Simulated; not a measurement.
## hypothetical GdOsN2: parallel and opposed starts

Wanted: the moments of hypothetical GdOsN2 and the energy of each order that was tried.

Calculated with an electronic-structure code; PBE with U = 6 eV on Gd f and U = 1.5 eV on Os d; plane-wave spin-polarised DFT, collinear, default PAW files, relaxation of atoms and cell.

## 1. Starting point

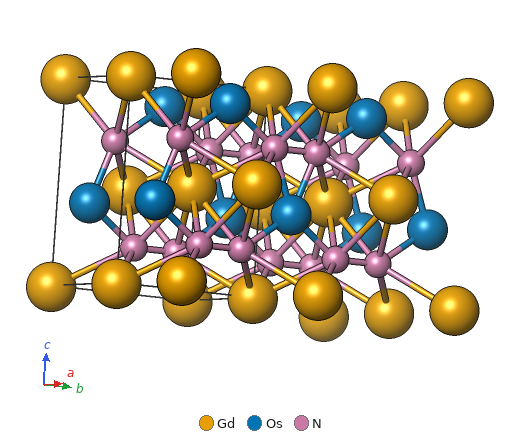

The cell as given, from a free direction (gadolinium orange, osmium blue, nitrogen pink). 2×2×1 cells are drawn. This picture shows the conventional cell, with its axes. Some periodic images of atoms are drawn too.

## 2. Coarse relaxation

Cell and atoms are relaxed together, until forces and stress fall under their thresholds.

input.yaml

```yaml
crystal:
  lattice:
    - [3.737115, 0.0, 0.0]
    - [0.0, 2.301735, 3.026214]
    - [0.0, -2.301735, 3.026214]
  atoms:
    - { symbol: Gd, position: [0.0, 0.9937042, 0.9937042], spin: 7.0 }
    - { symbol: Os, position: [0.5, 0.39068256, 0.39068256], spin: 2.0 }
    - { symbol: "N", position: [0.5, 0.546202, 0.85440875] }
    - { symbol: "N", position: [0.5, 0.85440875, 0.546202] }
magnetization:
  spin_polarized: true
kpoints:
  mp_grid: { grid: [6, 6, 6] }
hamiltonian:
  xc: pbe
  hubbard:
    sites:
      - { species: Gd, l: f, u_eff: 6.0 }
      - { species: Os, l: d, u_eff: 1.5 }
scf:
  occupations: { method: fermi_dirac, width: 0.1 }
  lower_state_search: "off"
relax:
  adjacent_minimum: "off"
  f_tol: 0.05
  max_steps: 40
  cell: { stress_tol: 0.5 }
```

On the command line:

```console
$ dft run input.yaml --threads 2 --pin off --max-ram 5120MiB --backend cpu --events-out ev --progress --plain --runs-dir out
```

Numbers of over 12 decimals in the logs are rounded to 6 here.

Log:

```text
Gd: projections on atomic orbitals take those of the free atom [Kr 4d10] 4f7 5s2 5p6 5d1 6s2, of charge +0.00 (hamiltonian.pseudopotentials.projection_atoms); the dataset's partial waves leave at most 2.5e-4 of an orbital's norm unspanned inside its sphere
Os: projections on atomic orbitals take those of the free atom [Kr 4d10 4f14] 5s2 5p6 5d6 6s2, of charge +0.00 (hamiltonian.pseudopotentials.projection_atoms); the dataset's partial waves leave at most 7.8e-5 of an orbital's norm unspanned inside its sphere
N: projections on atomic orbitals take those of the free atom [He] 2s2 2p3, of charge +0.00 (hamiltonian.pseudopotentials.projection_atoms); the dataset's partial waves leave at most 9.3e-9 of an orbital's norm unspanned inside its sphere
Engine: dft, aarch64-unknown-linux-gnu
Pseudopotentials: kind: paw
Pseudopotential: Gd, paw, valence charge 18, recommended cutoff 420 eV (normal), Gd.paw
Pseudopotential: Os, paw, valence charge 16, recommended cutoff 420 eV (normal), Os.paw
Pseudopotential: N, paw, valence charge 5, recommended cutoff 420 eV (normal), N.paw
Functional definition: PBE
  parameter kappa = 0.804
  parameter beta = 0.066725
  exchange = pbe_x(kappa = kappa, mu = beta*pi^2/3)
  correlation = pbe_c(beta = beta)
Crystal: 4 atoms, lattice volume = 52.062 Å³
Basis set: ecut = 420 eV, 1013 PW (Γ), exchange–correlation on 50×54×54 points (8 copies of the dense FFT grid, shifted against one another)
Bands: 32, of which v1, the nominal top of the filled ones, is band 22 counted from 1 (21 counted from 0)
Symmetry: 4 space group operations
Space group: Amm2 (ITA 38), of the structure as read, at distance tolerance 3.7e-5 Å
Magnetic group: BNS 38.187 (UNI 285), of the structure as read, at distance tolerance 3.7e-5 Å
k-points: 52 of 216 (time reversal used)
Non-local potential: Gd, projectors of the file, l = 0: 3, l = 1: 2, l = 2: 2, l = 3: 3
Non-local potential: Os, projectors of the file, l = 0: 3, l = 1: 2, l = 2: 2, l = 3: 1
Non-local potential: N, projectors of the file, l = 0: 2, l = 1: 2, l = 2: 1
PAW form: soft (Blöchl's): semilocal exchange-correlation on the pseudo side does not see the compensation charge
PAW one-centre angular grid: Gd, 590 points (default); XC on 64 Gauss nodes
PAW one-centre angular grid: Os, 590 points (default); XC on 64 Gauss nodes
PAW one-centre angular grid: N, 110 points (default); XC on 64 Gauss nodes
Initial density: superposition of atomic densities (chi_scale 0.1, normalization cell, long waves kept (reshape's long-wave potential 0.00 eV rms))
Starting moments: Σ|m| = 9 μB on 2 of 4 sites
Initial wavefunctions: pseudopotential atomic-orbital guess
Functional: x = pbe(κ = 0.804, μ = 0.219515), c = pbe(β = 0.066725)
SCF iter   1: F=—  HF=-21482.001037 eV  |F-HF|=—  |Δ(HF+E_count)|=         —  Δρ=2.33e-1 (↑2.33e-1 ↓1.53e-1)  dr2=9.15e1  dr2_m=4.40e0  M=5.905 μB ∫|m|=6.146 μB  β_m=0.30  ethr=3.10e-3  ⟨swp⟩=5.7  Hψ=12028  notcnv=0
preconditioner: auto → Kerker (q_TF=auto, 2.653 Å⁻¹)  [metal: Δε(μ)=0.002 eV  Ē_g=12.410 eV  σ=0.100 eV  W_gap=0.00  n_scr=16 (ndim 8)  ℏωp=30.0 eV  f_vac=0.000  D(μ)=14.37/eV (n_scr^D=310)]
spin=Collinear: Kerker preconditioning applied to the charge; magnetization (m = ρ↑ − ρ↓) channel mixes plain (no charge-response kernel on spin).
SCF iter   2: F=—  HF=-21484.759689 eV  |F-HF|=—  |Δ(HF+E_count)|=    2.76e0  Δρ=2.54e-1 (↑1.09e-1 ↓2.54e-1)  dr2=9.67e0  dr2_m=1.53e1  M=7.561 μB ∫|m|=7.729 μB  β_m=0.30  ethr=3.10e-3  ⟨swp⟩=6.2  Hψ=9864  notcnv=0  defer=82
SCF iter   3: F=—  HF=-21481.145229 eV  |F-HF|=—  |Δ(HF+E_count)|=    3.61e0  Δρ=1.83e-1 (↑1.11e-1 ↓1.83e-1)  dr2=2.53e0  dr2_m=1.01e1  M=7.561 μB ∫|m|=7.711 μB  β_m=0.30  ethr=3.10e-3  ⟨swp⟩=4.0  Hψ=9283  notcnv=0  defer=101
[...]
relax step   6: F+E_penalty+E_count = -21483.26391441 eV  Δ(F+E_penalty+E_count) = -1.685e-2 eV  max|allowed force component| = 2.682e-1 eV/Å  Δτ_max = 0.0205 Å  P = +0.670 GPa  Ω = 56.780 Å³  energy of the carried Pulay correction = -1.086e-2 eV  (8 SCF iters, dr2 threshold 4.00e-7 eV, accepted)
relax step   8: F+E_penalty+E_count = -21483.34436258 eV  Δ(F+E_penalty+E_count) = -7.819e-2 eV  max|allowed force component| = 6.684e-3 eV/Å  Δτ_max = 0.0000 Å  P = +1.634 GPa  Ω = 56.996 Å³  stress off target by 3.36e0 GPa  SCF on the basis re-selected at this cell (its energy is not comparable with the rows above)  (8 SCF iters)
relax step  10: F+E_penalty+E_count = -21483.35203744 eV  Δ(F+E_penalty+E_count) = +5.476e-5 eV  max|allowed force component| = 1.021e-2 eV/Å  Δτ_max = 0.0038 Å  P = -0.028 GPa  Ω = 57.699 Å³  energy of the carried Pulay correction = -2.082e-3 eV  (6 SCF iters, dr2 threshold 4.00e-7 eV, accepted)
relax step  11: F+E_penalty+E_count = -21483.35450493 eV  Δ(F+E_penalty+E_count) = -2.467e-3 eV  max|allowed force component| = 1.059e-2 eV/Å  Δτ_max = 0.0000 Å  P = -0.010 GPa  Ω = 57.699 Å³  stress off target by 6.69e-2 GPa  SCF on the basis re-selected at this cell (its energy is not comparable with the rows above)  (6 SCF iters)
basis re-selected at this cell: Δ(F+E_penalty+E_count) = -2.467e-3 eV, ΔP = +0.019 GPa vs the last step (what re-selecting the basis moved, of the pressure what is left beyond the Pulay correction that the steps carried, after the strain that the cell walked since its last selection, with what the two solves' SCF thresholds leave and, on support functions, any second-order correction that the steps lacked; it is no measure of the basis error at this ecutwfc). The dense FFT grid was sized anew with the basis: this SCF ran on 30×30×30 points, the steps before it on 27×27×27, so part of this shift can come from that change (see relax.cell in the input reference). [rest of the remark cut]
SCF converged after 6 iterations
Magnetization: 7.0554 μB (25.5277 up, 18.4723 down)
Absolute magnetization: 7.3397 μB (∫|ρ↑−ρ↓|, with the PAW one-centre terms)
Spin contamination: 0.0875 ħ² per cell (⟨S²⟩ above its minimum at these occupations)
Per-site moments (μB) at R_I (Å): [(6.970575, 1.052361), (-0.075287, 0.847843), (-0.011329, 0.573989), (-0.011329, 0.573989)]
Free energy (F): -21483.354505 eV
Harris-Foulkes:  -21483.354505 eV  (|F-HF|=1.02e-10)
Internal energy: -21483.303737 eV  (E = F + TS)
E sigma→0 (E₀):  -21483.329121 eV
Entropy (-TS):   -0.050767 eV (-12.692 meV/atom)
Fermi energy:    16.101143 eV
--- Per-component energies (eV) ---
  E_band       = -154.455954
  E_kinetic    = 1232.020157
  E_local      = -3508.922533  (includes V_loc(G=0)·N_el)
  E_nonlocal   = 374.784967
  E_hartree    = 1405.344731
  E_xc         = -621.032969
  E_vxc        = -690.860529  (∫ρ·V_xc dr)
  E_hubbard    = 1.583476  (on-site DFT+U / exact-exchange correction)
  E_vhub       = -23.116496  (the Hubbard potential's part of the band-sum identity)
  E_paw        = -15713.787494  (= ΣΔE_a)
  E_vpaw       = -349.051235  (= ΣTr[D̂ρ^β])
  E_aug_tail   = 0.000116  (compensation charges beyond the density's cutoff)
  E_ewald      = -4653.294189
  E_smearing   = -0.050767  (= −TS)
  E_closure    = 0.000000  (closes the sum)
  Σ components = -21483.354505   (vs F -21483.354505, Δ=0.00e0)
--- Forces (eV/Å), atoms counted from 1 ---
  atom   1  Gd     0.00000000     0.00000000     0.00269350
  atom   2  Os     0.00000000     0.00000000    -0.01058915
  atom   3  N      0.00000000    -0.00666406     0.00394792
  atom   4  N      0.00000000     0.00666406     0.00394792
  max |Σ_I F_I| component: 1.84e-7 eV/Å
--- Stress (GPa, compression-positive) ---
        0.051556       0.000000       0.000000
        0.000000      -0.066928       0.000000
        0.000000       0.000000      -0.013697
  P = ⅓ Tr σ = -0.0097 GPa (-0.097 kbar)
Occupation matrices written to <dir>
--- Relaxed structure (9 steps of the walk, 9 accepted, 2 SCFs on fresh bases) ---
  F+E_penalty+E_count = -21483.35450493 eV   max|allowed force component| = 1.059e-2 eV/Å   (the final SCF, on the basis selected at the relaxed cell)
  cell:  # Å, volume = 57.6989 Å³
    - [4.045042, 0.0, 0.0]
    - [0.0, 2.043428, 3.490236]
    - [0.0, -2.043428, 3.490236]
  atoms:
    - { symbol: Gd, position: [0, 1.057175, 1.057175] }
    - { symbol: Os, position: [0.5, 0.391231, 0.391231] }
    - { symbol: N, position: [0.5, 0.498056, 0.838535] }
    - { symbol: N, position: [0.5, 0.838535, 0.498056] }
```

Elapsed: 2.4 min, on 2 threads of Arm Neoverse V1, shared host; peak memory 0.58 GiB.

Step by step:

| step | energy less that of the first step (eV) | largest force component (eV/Å) | pressure (GPa) | volume (Å³) |
| --- | --- | --- | --- | --- |
| 1 | 0.0000 | 2.0065 | 15.66 | 52.06 |
| 2 | -0.4294 | 0.9509 | 0.73 | 55.38 |
| 3 | -0.7191 | 0.5763 | -1.02 | 55.62 |
| 4 | -0.9320 | 1.1142 | 0.31 | 56.41 |
| 5 | -0.9825 | 0.8572 | -2.02 | 57.61 |
| 6 | -0.9993 | 0.2682 | 0.67 | 56.78 |
| 7 | -1.0016 | 0.0135 | -0.09 | 57.00 |
| 8* | -1.0798 | 0.0067 | 1.63 | 57.00 |
| 9 | -1.0875 | 0.0250 | 0.30 | 57.51 |
| 10 | -1.0874 | 0.0102 | -0.03 | 57.70 |
| 11* | -1.0899 | 0.0106 | -0.01 | 57.70 |

Relaxation steps marked * repeat the geometry before them on a plane-wave basis chosen anew for their cell, so energy and pressure can jump there.

The run keeps the 4 symmetry operations that it works with, so distortions that break them were not tested.

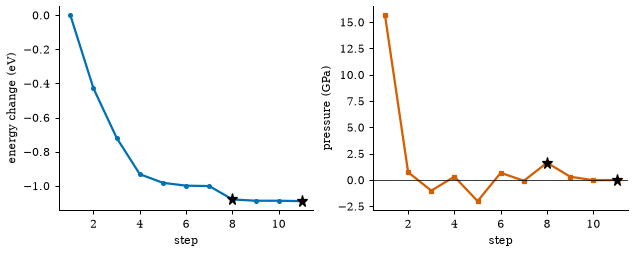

Energy and pressure along the relaxation. Stars mark steps on a basis chosen anew.

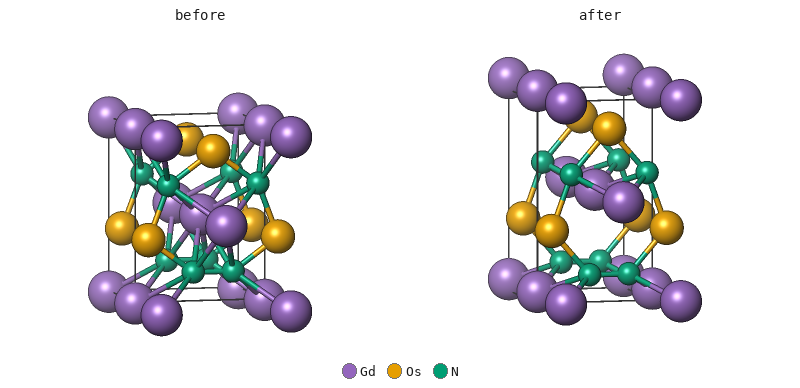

The structure before and after the relaxation, drawn at the same scale. Bonds to atoms that aren't drawn are left out.

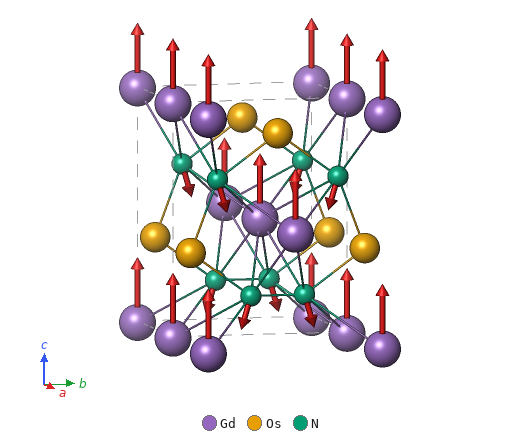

Displacements in the relaxation, exaggerated, measured against the changing cell; the longest in the cell stands for 0.44 Å. 2×1×1 conventional cells are drawn. Some periodic images of atoms are drawn too.

| cell as run | before | after | change |
| --- | --- | --- | --- |
| a (Å) | 3.737 | 4.045 | +8.2 % |
| b (Å) | 3.802 | 4.044 | +6.4 % |
| c (Å) | 3.802 | 4.044 | +6.4 % |
| α (°) | 74.51 | 60.70 | -18.5 % |
| volume (Å³/atom) | 13.02 | 14.42 | +10.8 % |

The atoms that moved most (Å, as changes of fractional coordinates times the final cell):

| atom | dx | dy | dz | length |
| --- | --- | --- | --- | --- |
| Gd1 | 0.000 | 0.000 | 0.443 | 0.443 |
| N4 | 0.000 | 0.066 | -0.223 | 0.233 |
| N3 | 0.000 | -0.066 | -0.223 | 0.233 |

The relaxed structure:

```cif
data_structure
_symmetry_space_group_name_H-M 'P 1'
_symmetry_Int_Tables_number 1
_cell_length_a 4.0450
_cell_length_b 4.0444
_cell_length_c 4.0444
_cell_angle_alpha 60.695
_cell_angle_beta 90.000
_cell_angle_gamma 90.000
_cell_volume 57.70
loop_
_atom_site_label
_atom_site_type_symbol
_atom_site_fract_x
_atom_site_fract_y
_atom_site_fract_z
_atom_site_occupancy
Gd1 Gd 0.00000 0.05718 0.05718 1
Os2 Os 0.50000 0.39123 0.39123 1
N3 N 0.50000 0.49806 0.83854 1
N4 N 0.50000 0.83854 0.49806 1
```

The relaxation ends with a largest force component of 0.011 eV/Å and a pressure of -0.01 GPa.

## 3. Relaxation

This relaxation starts from the cell in which the run before ended, with a plane-wave basis chosen for that cell.

input.yaml, the sections that differ from step 2:

```yaml
crystal:
  lattice:
    - [4.04504209, 0.0, 0.0]
    - [0.0, 2.04342821, 3.49023554]
    - [0.0, -2.04342821, 3.49023554]
  atoms:
    - { symbol: Gd, position: [0.0, 0.05717536, 0.05717536], spin: 7.0 }
    - { symbol: Os, position: [0.5, 0.39123099, 0.39123099], spin: 2.0 }
    - { symbol: "N", position: [0.5, 0.49805598, 0.83853518] }
    - { symbol: "N", position: [0.5, 0.83853518, 0.49805598] }
kpoints:
  mp_grid: { grid: [8, 8, 8] }
relax:
  adjacent_minimum: "off"
  f_tol: 0.01
  max_steps: 60
  cell: {}
# magnetization, hamiltonian, scf: as in step 2
```

Log:

```text
[...]
Crystal: 4 atoms, lattice volume = 57.699 Å³
Basis set: ecut = 420 eV, 1149 PW (Γ), exchange–correlation on 60×60×60 points (8 copies of the dense FFT grid, shifted against one another)
Bands: 32, of which v1, the nominal top of the filled ones, is band 22 counted from 1 (21 counted from 0)
Symmetry: 4 space group operations
[...]
k-points: 105 of 512 (time reversal used)
[...]
Starting moments: Σ|m| = 9 μB on 2 of 4 sites
[...]
SCF iter   1: F=—  HF=-21483.165611 eV  |F-HF|=—  |Δ(HF+E_count)|=         —  Δρ=2.22e-1 (↑2.22e-1 ↓1.51e-1)  dr2=9.91e1  dr2_m=4.21e0  M=6.154 μB ∫|m|=6.418 μB  β_m=0.30  ethr=3.10e-3  ⟨swp⟩=5.8  Hψ=24164  notcnv=0
[...]
SCF iter  16: F=-21483.350050 eV  HF=-21483.350050 eV  |F-HF|=1.47e-9  |Δ(HF+E_count)|=   2.70e-8  Δρ=3.11e-6 (↑2.47e-6 ↓3.11e-6)  dr2=2.55e-8  dr2_m=7.11e-10  M=7.068 μB ∫|m|=7.341 μB  ethr=2.27e-10  ⟨swp⟩=4.0  Hψ=20495  notcnv=0
SCF 1 converged in 16 iterations: F = -21483.350050 eV  dr2 = 2.55e-8
[...]
relax step   1: F+E_penalty+E_count = -21483.35004990 eV  Δ(F+E_penalty+E_count) = +0.000e0 eV  max|allowed force component| = 4.396e-2 eV/Å  Δτ_max = 0.0000 Å  P = +0.010 GPa  Ω = 57.699 Å³  (16 SCF iters, dr2 threshold 1.00e-7 eV, accepted)
[...]
relax step   2: F+E_penalty+E_count = -21483.35052757 eV  Δ(F+E_penalty+E_count) = -4.777e-4 eV  max|allowed force component| = 2.941e-2 eV/Å  Δτ_max = 0.0019 Å  P = +0.295 GPa  Ω = 57.541 Å³  energy of the carried Pulay correction = +3.386e-4 eV  (6 SCF iters, dr2 threshold 2.52e-7 eV, accepted)
[...]
relax step   4: F+E_penalty+E_count = -21483.35042912 eV  Δ(F+E_penalty+E_count) = -1.167e-4 eV  max|allowed force component| = 1.262e-2 eV/Å  Δτ_max = 0.0008 Å  P = -0.005 GPa  Ω = 57.638 Å³  energy of the carried Pulay correction = +1.292e-4 eV  (4 SCF iters, dr2 threshold 1.67e-7 eV, accepted)
[...]
relax step   6: F+E_penalty+E_count = -21483.35026977 eV  Δ(F+E_penalty+E_count) = +1.722e-4 eV  max|allowed force component| = 2.664e-3 eV/Å  Δτ_max = 0.0000 Å  P = -0.009 GPa  Ω = 57.635 Å³  stress off target by 5.95e-2 GPa  SCF on the basis re-selected at this cell (its energy is not comparable with the rows above)  (6 SCF iters)
[...]
relax step   8: F+E_penalty+E_count = -21483.35027907 eV  Δ(F+E_penalty+E_count) = -2.436e-5 eV  max|allowed force component| = 4.973e-3 eV/Å  Δτ_max = 0.0000 Å  P = +0.008 GPa  Ω = 57.637 Å³  stress off target by 1.57e-2 GPa  SCF on the basis re-selected at this cell (its energy is not comparable with the rows above)  (6 SCF iters)
[...]
SCF converged after 6 iterations
Magnetization: 7.0638 μB (25.5319 up, 18.4681 down)
Absolute magnetization: 7.3388 μB (∫|ρ↑−ρ↓|, with the PAW one-centre terms)
[...]
Per-site moments (μB) at R_I (Å): [(6.970335, 1.051187), (-0.070564, 0.847778), (-0.012361, 0.575058), (-0.012361, 0.575058)]
Free energy (F): -21483.350279 eV
[...]
Internal energy: -21483.301990 eV  (E = F + TS)
E sigma→0 (E₀):  -21483.326135 eV
Entropy (-TS):   -0.048289 eV (-12.072 meV/atom)
Fermi energy:    16.108107 eV
[...]
--- Forces (eV/Å), atoms counted from 1 ---
  atom   1  Gd     0.00000000     0.00000000    -0.00057900
  atom   2  Os    -0.00000000     0.00000000    -0.00497348
  atom   3  N     -0.00000000     0.00099002     0.00277444
  atom   4  N      0.00000000    -0.00099002     0.00277444
  max |Σ_I F_I| component: 3.60e-6 eV/Å
--- Stress (GPa, compression-positive) ---
        0.012466      -0.000000       0.000000
       -0.000000       0.015665       0.000000
        0.000000       0.000000      -0.003521
  P = ⅓ Tr σ = 0.0082 GPa (0.082 kbar)
Occupation matrices written to <dir>
--- Relaxed structure (6 steps of the walk, 6 accepted, 2 SCFs on fresh bases) ---
[...]
cell:  # Å, volume = 57.6366 Å³
    - [4.035001, 2.839147908733826e-19, 0]
    - [1.434248346490839e-19, 2.045917, 3.490893]
    - [-1.4342483464912636e-19, -2.045917, 3.490893]
  atoms:
    - { symbol: Gd, position: [0, 0.056979, 0.056979] }
    - { symbol: Os, position: [0.500000, 0.391392, 0.391392] }
    - { symbol: N, position: [0.500000, 0.497964, 0.838663] }
    - { symbol: N, position: [0.500000, 0.838663, 0.497964] }
```

Run time: 2.9 min. Hardware: 2 threads; peak memory 0.78 GiB; 5.6 min of CPU time.

Relaxation path:

| step | energy less that of the first step (eV) | largest force component (eV/Å) | pressure (GPa) | volume (Å³) |
| --- | --- | --- | --- | --- |
| 1 | 0.0000 | 0.0440 | 0.01 | 57.70 |
| 2 | -0.0005 | 0.0294 | 0.30 | 57.54 |
| 3 | -0.0003 | 0.0149 | -0.14 | 57.68 |
| 4 | -0.0004 | 0.0126 | -0.01 | 57.64 |
| 5 | -0.0004 | 0.0027 | 0.00 | 57.64 |
| 6* | -0.0002 | 0.0027 | -0.01 | 57.64 |
| 7 | -0.0002 | 0.0049 | 0.01 | 57.64 |
| 8* | -0.0002 | 0.0050 | 0.01 | 57.64 |

Relaxation steps marked * repeat the geometry before them on a plane-wave basis chosen anew for their cell, so energy and pressure can jump there.

The run keeps the 4 symmetry operations that it works with, so distortions that break them were not tested.

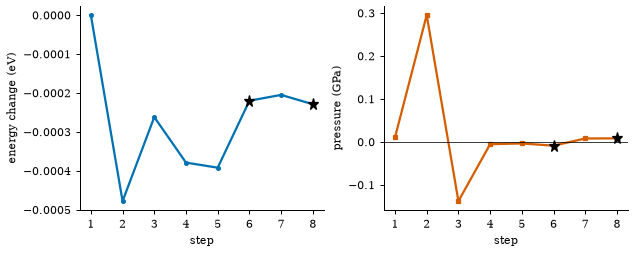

Energy and pressure along the relaxation. Stars mark steps on a basis chosen anew.

| conventional cell, symmetrised | before | after | change |
| --- | --- | --- | --- |
| a (Å) | 4.045 | 4.035 | -0.2 % |
| b (Å) | 4.087 | 4.092 | +0.1 % |
| c (Å) | 6.980 | 6.982 | +0.0 % |
| volume (Å³/atom) | 14.42 | 14.41 | -0.1 % |

The relaxed structure:

```cif
data_structure
_symmetry_space_group_name_H-M 'P 1'
_symmetry_Int_Tables_number 1
_cell_length_a 4.0350
_cell_length_b 4.0462
_cell_length_c 4.0462
_cell_angle_alpha 60.747
_cell_angle_beta 90.000
_cell_angle_gamma 90.000
_cell_volume 57.64
loop_
_atom_site_label
_atom_site_type_symbol
_atom_site_fract_x
_atom_site_fract_y
_atom_site_fract_z
_atom_site_occupancy
Gd1 Gd 0.00000 0.05698 0.05698 1
Os2 Os 0.50000 0.39139 0.39139 1
N3 N 0.50000 0.49796 0.83866 1
N4 N 0.50000 0.83866 0.49796 1
```

The cell shrank by 0.1 % in volume.

(Continued in part 2 of 2.)

[Logs and program files are shortened in this print: banners, set-up blocks, solver, clock and traceback lines can be left out without a mark of their own.]

[Logs are printed without paths, hosts, clocks, repeated set-up lines and the standing remarks that a program may print on its own settings, such as how far it seeks lower states.]

[Hosts, paths, dates, database ids (printed as entryN), source tags and the programs' standing remarks are cut or masked in the printed files.]

[Where a cell is said to come from a database of computed structures, the database is the Materials Project.]
